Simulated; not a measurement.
# Which transitions make the dielectric constant of MoTe₂?

MoTe₂, hexagonal, space group P6₃/mmc (No. 194), with a = 3.518 Å and c = 13.974 Å. The program computed the response with LDA, from independent transitions between the bands, on a mesh of 9 × 9 × 2 k-points with the bands interpolated in between, with Gaussian lines of 0.17 eV full width. The field points across the optic axis.

By the Kramers–Kronig relation, ε₂ at all energies fixes ε₁ at zero, which with the ions held still is ε∞.

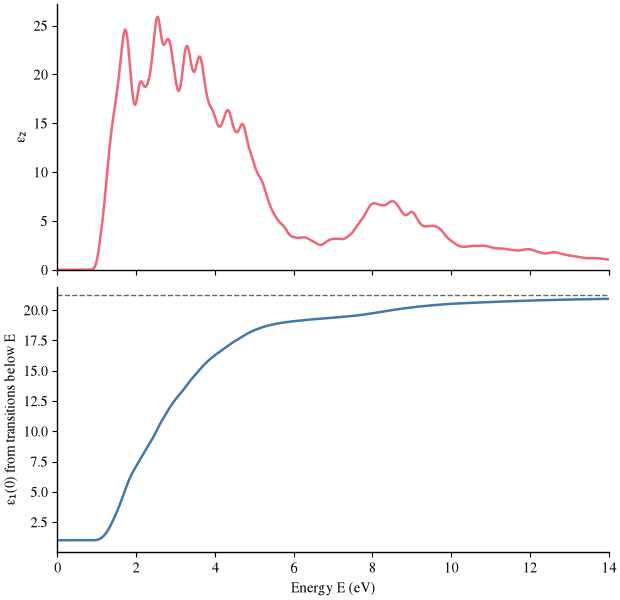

The lower curve adds up the transitions by ε₁(0) = 1 + (2/π) ∫ ε₂(E)/E dE, from zero to the energy on the axis. The dashed line marks where the run's own curve of ε₁ starts, 21.27. Half of what exceeds 1 is reached at 2.7 eV; transitions above 8 eV add 1.53. The integral ends at 20.93, so a small part comes from transitions beyond the plot. Weighted with E instead of 1/E, the same integral counts electrons: up to 14 eV it comes to 16.7 electrons for each MoTe₂.

Local fields, left out here, as a rule lower ε∞. LDA as a rule gives too small a gap, while the missing spin–orbit coupling, sizeable for Te, as a rule widens it.

Cost of the run (SCF, optical response and bands, LDA, Te2Mo, 6 atoms, k-mesh 7×7×2, cutoff 420 eV, dense mesh 9×9×2): 3.2 min of wall time on 4 threads of Intel Xeon at 2.50GHz (Skylake/Cascade Lake), shared host.
